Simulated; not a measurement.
**SiH₄ (singlet): correlated methods under varied settings at distance Si1–H5 = 3.232 Å**

Aim: run SiH₄ (singlet) at one geometry under a spread of methods and options, and see what each costs and gives.

Computed with an electronic-structure code, Gaussian basis. Level: the settings change from run to run.

18 further runs of the same task are left out: 2 for a mislabelled method, 12 that didn't finish, 4 set aside as unsound or not needed.

## (1) The geometry

The geometry derives from a PBE0/def2-TZVP stationary point (not a proven minimum). One bond is set to the value named and the two fragments are kept rigid.

5 atoms, charge 0, spin multiplicity 1.

Atoms are counted from 1 here; the program's logs count them from 0.

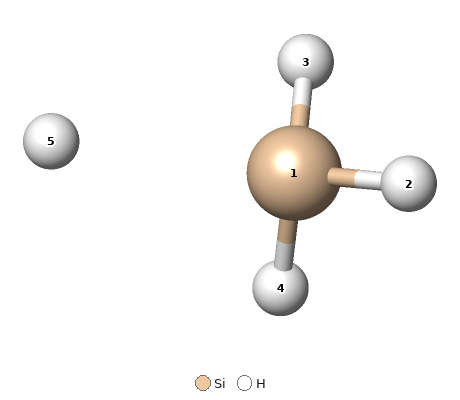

The structure; silicon light orange, hydrogen white; atoms are numbered from 1 in the order of the file.

## (2) BCCD on UHF/def2-SVP

Input file in.yaml:

```yaml
crystal:
  periodic: [false, false, false]
  atoms:
    - {symbol: Si, position_ang: [-0.031709, 0.031761, 0.031513]}
    - {symbol: H, position_ang: [0.824141, 0.890506, 0.888343]}
    - {symbol: H, position_ang: [-0.891260, -0.822663, 0.888958]}
    - {symbol: H, position_ang: [-0.886438, 0.887296, -0.829637]}
    - {symbol: H, position_ang: [1.837092, -1.840141, -1.825740]}
basis:
  gaussian: {orbitals: def2-SVP}
magnetization: {spin_polarized: true, initial_magnetization: 0}
correlation: {method: bccd, electrons: outside_noble_gas}
output: {forces: true}
```

Command:

```
$ dft run in.yaml --threads 1 --pin off --events-out ev --progress --plain --max-ram 2393MiB
```

The program printed:

```text
Functional definition: HF
  name "HF"
  cite "Fock, Z. Phys. 61, 126 (1930) doi:10.1007/BF01340294"
  parent pbe
  exchange = exact_x
  correlation = 0
378 factors; integrals over basis functions are off by at most 9.3e-4 eV
mean field evaluation 1: about -7916.4931 eV, gradient 8.7e0 eV
mean field evaluation 2: about -7916.4966 eV, gradient 8.7e0 eV
mean field evaluation 4: about -7917.3759 eV, gradient 1.1e0 eV
mean field evaluation 8: about -7917.3885 eV, gradient 1.2e-4 eV
mean field evaluation 16: about -7919.4763 eV, gradient 1.4e-2 eV
mean field evaluation 32: about -7917.2441 eV, gradient 3.2e0 eV
mean field evaluation 64: about -7919.3582 eV, gradient 2.7e0 eV
mean field evaluation 96: about -7919.4763 eV, gradient 1.3e-3 eV
mean field evaluation 128: about -7912.6985 eV, gradient 9.5e0 eV
mean field -7919.47631966 eV, -291.0353867335 hartree, gradient 2.6e-6 eV, S^2 0.943087; 6 other end points of the search recorded, 0 dependent functions left out
5 core orbitals not correlated: weight in the atoms' cores, before any rotation towards them, 1.000 or more for the frozen orbitals, at most 0.000 for the correlated occupied ones
reference -7919.47631966 eV, -291.0353867335 hartree; 4, 4 occupied and 29, 29 virtual orbitals, 378 factors
second order -2.56908894 eV of doubles, -0.00000000 eV of singles
cycle   1  -3.08889720 eV  change   -5.2e-1 eV  update   5.2e-2
cycle   2  -3.27422844 eV  change   -1.9e-1 eV  update   2.1e-2
cycle   3  -3.28135287 eV  change   -7.1e-3 eV  update   9.3e-3
cycle   4  -3.28337019 eV  change   -2.0e-3 eV  update   7.2e-3
cycle   5  -3.28811592 eV  change   -4.7e-3 eV  update   6.5e-3
cycle   6  -3.30501582 eV  change   -1.7e-2 eV  update   5.8e-3
cycle   7  -3.31655102 eV  change   -1.2e-2 eV  update   4.6e-3
cycle   8  -3.31717620 eV  change   -6.3e-4 eV  update   4.0e-3
cycle   9  -3.33369374 eV  change   -1.7e-2 eV  update   2.3e-3
cycle  10  -3.33106108 eV  change    2.6e-3 eV  update   3.7e-3
cycle  11  -3.32958554 eV  change    1.5e-3 eV  update   2.6e-3
cycle  12  -3.32642247 eV  change    3.2e-3 eV  update   1.4e-3
cycle  13  -3.32566392 eV  change    7.6e-4 eV  update   2.8e-4
cycle  14  -3.32528822 eV  change    3.8e-4 eV  update   7.9e-5
cycle  15  -3.32549286 eV  change   -2.0e-4 eV  update   4.3e-5
cycle  16  -3.32543322 eV  change    6.0e-5 eV  update   2.1e-5
cycle  17  -3.32543343 eV  change   -2.0e-7 eV  update   2.5e-6
WARN: the results are in doubt because among natural orbitals the method converges to other amplitudes
the calculation of the forces begins
Total energy: -7922.80175308 eV, -291.1575941578 hartree
Atom 0 at    -0.031709     0.031761     0.031513 Å, force     0.025708    -0.025751    -0.025558 eV/Å
Atom 1 at     0.824141     0.890506     0.888343 Å, force     0.116235    -0.069390    -0.068715 eV/Å
Atom 2 at    -0.891260    -0.822663     0.888958 Å, force     0.069214    -0.116350    -0.068698 eV/Å
Atom 3 at    -0.886438     0.887296    -0.829637 Å, force     0.069350    -0.069482    -0.115803 eV/Å
Atom 4 at     1.837092    -1.840141    -1.825740 Å, force    -0.280507     0.280973     0.278774 eV/Å
Dipole moment:    -0.030244     0.030294     0.030057 e Å
In doubt: among natural orbitals the method converges to other amplitudes
```

Run time: 1.7 s. Hardware: 1 thread of Intel Xeon 6975P-C, shared host.

From the report: ⟨S²⟩ of the determinant 0.943 (pure singlet: 0.00); correlation -3.3254 eV; largest double amplitude 0.24. The determinant is far from a pure spin state, so its energy mixes those of several spin states (harmless only where they are near-degenerate, as at dissociation). Mind the lines of doubt at the end of the log.

## (3) CASSCF(4,5)/cc-pVDZ

in.yaml, as its differences from that of step 2:

```diff
@@ -9,5 +9,3 @@
 basis:
-  gaussian: {orbitals: def2-SVP}
-magnetization: {spin_polarized: true, initial_magnetization: 0}
-correlation: {method: bccd, electrons: outside_noble_gas}
-output: {forces: true}
+  gaussian: {orbitals: cc-pVDZ}
+correlation: {active_space: {window: {electrons: 4, orbitals: 5}}}
```

Same command.

The program printed:

```text
Functional definition: HF
  name "HF"
  cite "Fock, Z. Phys. 61, 126 (1930) doi:10.1007/BF01340294"
  parent pbe
  exchange = exact_x
  correlation = 0
355 factors; integrals over basis functions are off by at most 1.2e-3 eV
mean field evaluation 1: about -7919.0388 eV, gradient 1.2e1 eV
mean field evaluation 2: about -7919.0387 eV, gradient 1.2e1 eV
mean field evaluation 4: about -7919.8392 eV, gradient 1.5e0 eV
mean field evaluation 8: about -7919.8515 eV, gradient 1.0e-4 eV
mean field evaluation 16: about -7916.2225 eV, gradient 1.9e0 eV
mean field evaluation 32: about -7916.0021 eV, gradient 3.6e0 eV
mean field -7919.85151173 eV, -291.0491747878 hartree, gradient 1.6e-6 eV, S^2 0.000000; 2 other end points of the search recorded, 0 dependent functions left out
reference -7919.85151173 eV, -291.0491747878 hartree; 9, 9 occupied and 29, 29 virtual orbitals, 355 factors
state -7922.65727029 eV, -291.1522845132 hartree
Total energy: -7922.65727029 eV, -291.1522845132 hartree
```

It took 0.63 s on 1 thread of Intel Xeon 6975P-C, shared host.

From the report: 100 determinants; active occupations 1.97, 1.48, 0.52, 0.02, 0.01.

## (4) CCSDT(Q) on UHF/6-31G

in.yaml, as its differences from that of step 3:

```diff
@@ -9,3 +9,5 @@
 basis:
-  gaussian: {orbitals: cc-pVDZ}
-correlation: {active_space: {window: {electrons: 4, orbitals: 5}}}
+  gaussian: {orbitals: 6-31G}
+magnetization: {spin_polarized: true, initial_magnetization: 0}
+correlation: {method: ccsdt_q, electrons: valence}
+scf: {omitted_lower_state_checks: [cluster_reference]}
```

Launched as before.

The program printed:

```text
Functional definition: HF
  name "HF"
  cite "Fock, Z. Phys. 61, 126 (1930) doi:10.1007/BF01340294"
  parent pbe
  exchange = exact_x
  correlation = 0
these checks for a lower state are left out or cut short: cluster_reference
452 factors; integrals over basis functions are off by at most 7.2e-8 eV
mean field evaluation 1: about -7917.5414 eV, gradient 6.9e0 eV
mean field evaluation 2: about -7917.5399 eV, gradient 6.9e0 eV
mean field evaluation 4: about -7918.1440 eV, gradient 8.2e-1 eV
mean field evaluation 8: about -7918.1527 eV, gradient 1.4e-2 eV
mean field evaluation 16: about -7918.6100 eV, gradient 2.9e0 eV
mean field evaluation 32: about -7920.3315 eV, gradient 4.0e-2 eV
mean field -7920.33149573 eV, -291.0668138745 hartree, gradient 1.7e-6 eV, S^2 0.947778; 4 other end points of the search recorded, 0 dependent functions left out
5 core orbitals not correlated: weight in the atoms' cores, before any rotation towards them, 1.000 or more for the frozen orbitals, at most 0.000 for the correlated occupied ones
reference -7920.33149573 eV, -291.0668138745 hartree; 4, 4 occupied and 12, 12 virtual orbitals, 452 factors
second order -1.33541284 eV of doubles, -0.00000000 eV of singles
cycle   1  -1.69207538 eV  change   -3.6e-1 eV  update   5.1e-2
cycle   2  -1.89368694 eV  change   -2.0e-1 eV  update   2.4e-2
cycle   3  -1.90943540 eV  change   -1.6e-2 eV  update   9.7e-3
cycle   4  -1.91434911 eV  change   -4.9e-3 eV  update   7.7e-3
cycle   5  -1.91700590 eV  change   -2.7e-3 eV  update   7.3e-3
cycle   6  -1.92383850 eV  change   -6.8e-3 eV  update   7.2e-3
cycle   7  -1.94910032 eV  change   -2.5e-2 eV  update   7.1e-3
cycle   8  -2.07392850 eV  change   -1.2e-1 eV  update   6.6e-3
cycle   9  -2.03462656 eV  change    3.9e-2 eV  update   5.7e-3
cycle  10  -2.09344587 eV  change   -5.9e-2 eV  update   3.3e-3
cycle  11  -2.06706422 eV  change    2.6e-2 eV  update   2.7e-3
cycle  12  -2.07902256 eV  change   -1.2e-2 eV  update   1.5e-3
cycle  13  -2.08023673 eV  change   -1.2e-3 eV  update   3.5e-4
cycle  14  -2.08009647 eV  change    1.4e-4 eV  update   1.8e-4
cycle  15  -2.08117027 eV  change   -1.1e-3 eV  update   1.3e-4
cycle  16  -2.08112963 eV  change    4.1e-5 eV  update   3.2e-5
cycle  17  -2.08104872 eV  change    8.1e-5 eV  update   1.7e-5
cycle  18  -2.08107111 eV  change   -2.2e-5 eV  update   7.9e-6
cycle  19  -2.08106277 eV  change    8.3e-6 eV  update   3.8e-6
cycle  20  -2.08106060 eV  change    2.2e-6 eV  update   1.7e-6
cycle  21  -2.08105834 eV  change    2.3e-6 eV  update   8.2e-7
cycle  22  -2.08105676 eV  change    1.6e-6 eV  update   4.0e-7
cycle  23  -2.08105644 eV  change    3.2e-7 eV  update   1.3e-7
perturbative correction -0.00695593 eV, -0.0002556257 hartree
WARN: these amplitudes may be one of several solutions (largest doubles amplitude 0.76, level shift 0.00 eV)
Total energy: -7922.41950809 eV, -291.1435469136 hartree
Checks for a lower state left out: cluster_reference
```

Run time: 1.9 s. Hardware: 1 thread of Intel Xeon 6975P-C, shared host.

From the report: ⟨S²⟩ of the determinant 0.948 (pure singlet: 0.00); correlation -2.0880 eV; T1 0.079; largest double amplitude 0.76. The determinant is far from a pure spin state, so its energy mixes those of several spin states (harmless only where they are near-degenerate, as at dissociation). The report flags that the cluster equations may have other roots.

## (5) HF/cc-pVDZ

in.yaml, as its differences from that of step 4:

```diff
@@ -9,5 +9,6 @@
 basis:
-  gaussian: {orbitals: 6-31G}
+  gaussian: {orbitals: cc-pVDZ}
 magnetization: {spin_polarized: true, initial_magnetization: 0}
-correlation: {method: ccsdt_q, electrons: valence}
-scf: {omitted_lower_state_checks: [cluster_reference]}
+hamiltonian: {xc: hf}
+scf: {lower_state_search: full}
+output: {forces: true, orbitals: {seedname: orbitals}}
```

Same command.

The program printed:

```text
Functional definition: HF
  name "HF"
  cite "Fock, Z. Phys. 61, 126 (1930) doi:10.1007/BF01340294"
  parent pbe
  exchange = exact_x
  correlation = 0
355 factors; integrals over basis functions are off by at most 1.2e-3 eV
mean field evaluation 1: about -7919.0178 eV, gradient 8.2e0 eV
mean field evaluation 2: about -7919.0336 eV, gradient 8.2e0 eV
mean field evaluation 4: about -7919.8385 eV, gradient 1.1e0 eV
mean field evaluation 8: about -7919.8515 eV, gradient 3.1e-4 eV
mean field evaluation 16: about -7921.9514 eV, gradient 5.1e-3 eV
mean field evaluation 32: about -7921.7970 eV, gradient 2.6e0 eV
mean field evaluation 64: about -7920.2159 eV, gradient 3.1e0 eV
mean field -7921.95139996 eV, -291.1263442571 hartree, gradient 3.3e-5 eV, S^2 0.943935; 5 other end points of the search recorded, 0 dependent functions left out
the calculation of the forces begins
reference -7921.95139996 eV, -291.1263442571 hartree; 9, 9 occupied and 29, 29 virtual orbitals, 355 factors
Total energy: -7921.95139996 eV, -291.1263442571 hartree
Atom 0 at    -0.031709     0.031761     0.031513 Å, force    -0.073283     0.073405     0.072821 eV/Å
Atom 1 at     0.824141     0.890506     0.888343 Å, force     0.129381    -0.020212    -0.019747 eV/Å
Atom 2 at    -0.891260    -0.822663     0.888958 Å, force     0.020037    -0.129414    -0.019708 eV/Å
Atom 3 at    -0.886438     0.887296    -0.829637 Å, force     0.020348    -0.020420    -0.129253 eV/Å
Atom 4 at     1.837092    -1.840141    -1.825740 Å, force    -0.096482     0.096642     0.095886 eV/Å
Dipole moment:     0.010212    -0.010229    -0.010149 e Å
```

Wall time 0.33 s (1 thread of Intel Xeon 6975P-C, shared host).

From the report: ⟨S²⟩ of the determinant 0.944 (pure singlet: 0.00). The determinant is far from a pure spin state, so its energy mixes those of several spin states (harmless only where they are near-degenerate, as at dissociation).

## (6) HF/cc-pVDZ

in.yaml, as its differences from that of step 5:

```diff
@@ -10,5 +10,5 @@
   gaussian: {orbitals: cc-pVDZ}
-magnetization: {spin_polarized: true, initial_magnetization: 0}
+magnetization: {spin_polarized: false}
 hamiltonian: {xc: hf}
-scf: {lower_state_search: full}
+scf: {lower_state_search: off}
 output: {forces: true, orbitals: {seedname: orbitals}}
```

The command is unchanged.

The program printed:

```text
Functional definition: HF
  name "HF"
  cite "Fock, Z. Phys. 61, 126 (1930) doi:10.1007/BF01340294"
  parent pbe
  exchange = exact_x
  correlation = 0
these checks for a lower state are left out or cut short: stability, starts, cluster_reference, orbital_swaps, neighbouring_geometries, increment
355 factors; integrals over basis functions are off by at most 1.2e-3 eV
mean field evaluation 1: about -7919.0388 eV, gradient 1.2e1 eV
mean field evaluation 2: about -7919.0387 eV, gradient 1.2e1 eV
mean field evaluation 4: about -7919.8392 eV, gradient 1.5e0 eV
mean field evaluation 8: about -7919.8515 eV, gradient 1.0e-4 eV
mean field -7919.85151173 eV, -291.0491747878 hartree, gradient 1.6e-6 eV, S^2 0.000000; 0 other end points of the search recorded, 0 dependent functions left out
the calculation of the forces begins
reference -7919.85151173 eV, -291.0491747878 hartree; 9, 9 occupied and 29, 29 virtual orbitals, 355 factors
Total energy: -7919.85151173 eV, -291.0491747878 hartree
Atom 0 at    -0.031709     0.031761     0.031513 Å, force     0.499352    -0.500180    -0.496276 eV/Å
Atom 1 at     0.824141     0.890506     0.888343 Å, force     0.305587    -0.266688    -0.264489 eV/Å
Atom 2 at    -0.891260    -0.822663     0.888958 Å, force     0.266194    -0.306029    -0.264475 eV/Å
Atom 3 at    -0.886438     0.887296    -0.829637 Å, force     0.266309    -0.266765    -0.303938 eV/Å
Atom 4 at     1.837092    -1.840141    -1.825740 Å, force    -1.337442     1.339662     1.329178 eV/Å
Dipole moment:    -0.411296     0.411978     0.408755 e Å
Checks for a lower state left out: stability, starts, cluster_reference, orbital_swaps, neighbouring_geometries, increment
```

Run time: 0.15 s. Hardware: 1 thread of Intel Xeon 6975P-C, shared host.

## (7) BCCD/cc-pVDZ

in.yaml, as its differences from that of step 6:

```diff
@@ -11,4 +11,4 @@
 magnetization: {spin_polarized: false}
-hamiltonian: {xc: hf}
-scf: {lower_state_search: off}
-output: {forces: true, orbitals: {seedname: orbitals}}
+hamiltonian: {xc: {name: B3LYP}}
+correlation: {method: bccd, electrons: all}
+output: {forces: true}
```

Launched as before.

The program printed:

```text
Functional definition: B3LYP
  name "B3LYP"
  cite "Stephens, Devlin, Chabalowski & Frisch, J. Phys. Chem. 98, 11623 (1994) doi:10.1021/j100096a001"
  cite "Becke, Phys. Rev. A 38, 3098 (1988) doi:10.1103/PhysRevA.38.3098"
  cite "Lee, Yang & Parr, Phys. Rev. B 37, 785 (1988) doi:10.1103/PhysRevB.37.785"
  cite "Vosko, Wilk & Nusair, Can. J. Phys. 58, 1200 (1980) doi:10.1139/p80-159"
  parameter a0 = 0.2
  parameter ax = 0.72
  parameter ac = 0.81
  exchange = (1 - a0 - ax)*slater_x + ax*b88_x + a0*exact_x
  correlation = (1 - ac)*vwn_rpa_c + ac*lyp_c
355 factors; integrals over basis functions are off by at most 1.2e-3 eV
mean field evaluation 1: about -7938.0126 eV, gradient 1.0e1 eV
mean field evaluation 2: about -7938.0101 eV, gradient 1.0e1 eV
mean field evaluation 4: about -7938.1851 eV, gradient 7.6e0 eV
mean field evaluation 8: about -7938.6059 eV, gradient 1.7e-1 eV
mean field evaluation 16: about -7938.6060 eV, gradient 6.6e-7 eV
mean field -7938.60596776 eV, -291.7383883347 hartree, gradient 6.0e-7 eV, S^2 0.000000; 0 other end points of the search recorded, 0 dependent functions left out; unrestricted orbitals would lower it
unrestricted determinant -7921.95139996 eV, -291.1263442571 hartree, S^2 0.9439
reference -7919.49955205 eV, -291.0362405084 hartree; 9, 9 occupied and 29, 29 virtual orbitals, 355 factors
second order -4.33586104 eV of doubles, -0.28733026 eV of singles
cycle   1  -4.82884786 eV  change   -9.6e-1 eV  update   1.2e-1
cycle   2  -5.25387052 eV  change   -4.3e-1 eV  update   8.0e-2
cycle   3  -5.47934766 eV  change   -2.3e-1 eV  update   5.9e-2
cycle   4  -5.94350207 eV  change   -4.6e-1 eV  update   4.2e-2
cycle   5  -5.88868634 eV  change    5.5e-2 eV  update   5.4e-3
cycle   6  -5.92172693 eV  change   -3.3e-2 eV  update   3.2e-3
cycle   7  -5.90278068 eV  change    1.9e-2 eV  update   2.8e-3
cycle   8  -5.90487512 eV  change   -2.1e-3 eV  update   3.8e-4
cycle   9  -5.90323190 eV  change    1.6e-3 eV  update   2.7e-4
cycle  10  -5.90349974 eV  change   -2.7e-4 eV  update   5.7e-5
cycle  11  -5.90345379 eV  change    4.6e-5 eV  update   1.4e-5
cycle  12  -5.90346057 eV  change   -6.8e-6 eV  update   4.3e-6
cycle  13  -5.90345731 eV  change    3.3e-6 eV  update   1.4e-6
cycle  14  -5.90345420 eV  change    3.1e-6 eV  update   8.8e-7
WARN: these amplitudes may be one of several solutions (largest doubles amplitude 0.52, level shift 3.74 eV)
the calculation of the forces begins
mean field evaluation 32: about -7938.6097 eV, gradient 3.3e-2 eV
Total energy: -7925.40300626 eV, -291.2531884488 hartree
Atom 0 at    -0.031709     0.031761     0.031513 Å, force     0.249352    -0.249766    -0.247820 eV/Å
Atom 1 at     0.824141     0.890506     0.888343 Å, force     0.189930    -0.026434    -0.025767 eV/Å
Atom 2 at    -0.891260    -0.822663     0.888958 Å, force     0.026177    -0.189973    -0.025708 eV/Å
Atom 3 at    -0.886438     0.887296    -0.829637 Å, force     0.026641    -0.026744    -0.189763 eV/Å
Atom 4 at     1.837092    -1.840141    -1.825740 Å, force    -0.492100     0.492917     0.489059 eV/Å
Dipole moment:    -0.055092     0.055184     0.054752 e Å
```

It took 1.5 s on 1 thread of Intel Xeon 6975P-C, shared host.

From the report: correlation -5.9035 eV; largest double amplitude 0.52. The report flags that the cluster equations may have other roots.

## (8) HF/def2-SVPD

in.yaml, as its differences from that of step 7:

```diff
@@ -9,6 +9,5 @@
 basis:
-  gaussian: {orbitals: cc-pVDZ}
+  gaussian: {orbitals: def2-SVPD}
 magnetization: {spin_polarized: false}
-hamiltonian: {xc: {name: B3LYP}}
-correlation: {method: bccd, electrons: all}
-output: {forces: true}
+hamiltonian: {xc: hf}
+output: {orbitals: {seedname: orbitals}}
```

Same command.

The program printed:

```text
Functional definition: HF
  name "HF"
  cite "Fock, Z. Phys. 61, 126 (1930) doi:10.1007/BF01340294"
  parent pbe
  exchange = exact_x
  correlation = 0
538 factors; their error is unknown
mean field evaluation 1: about -7916.2452 eV, gradient 1.2e1 eV
mean field evaluation 2: about -7917.0474 eV, gradient 4.7e0 eV
mean field evaluation 4: about -7917.2011 eV, gradient 2.0e-1 eV
mean field evaluation 8: about -7917.4860 eV, gradient 2.0e-1 eV
mean field evaluation 16: about -7912.1497 eV, gradient 1.7e1 eV
mean field -7917.48606251 eV, -290.9622461323 hartree, gradient 7.4e-5 eV, S^2 0.000000; 0 other end points of the search recorded, 0 dependent functions left out
reference -7917.48606251 eV, -290.9622461323 hartree; 9, 9 occupied and 47, 47 virtual orbitals, 538 factors
Total energy: -7917.48606251 eV, -290.9622461323 hartree
```

Wall time 0.15 s (1 thread of Intel Xeon 6975P-C, shared host).

(Continued in part 2 of 2.)
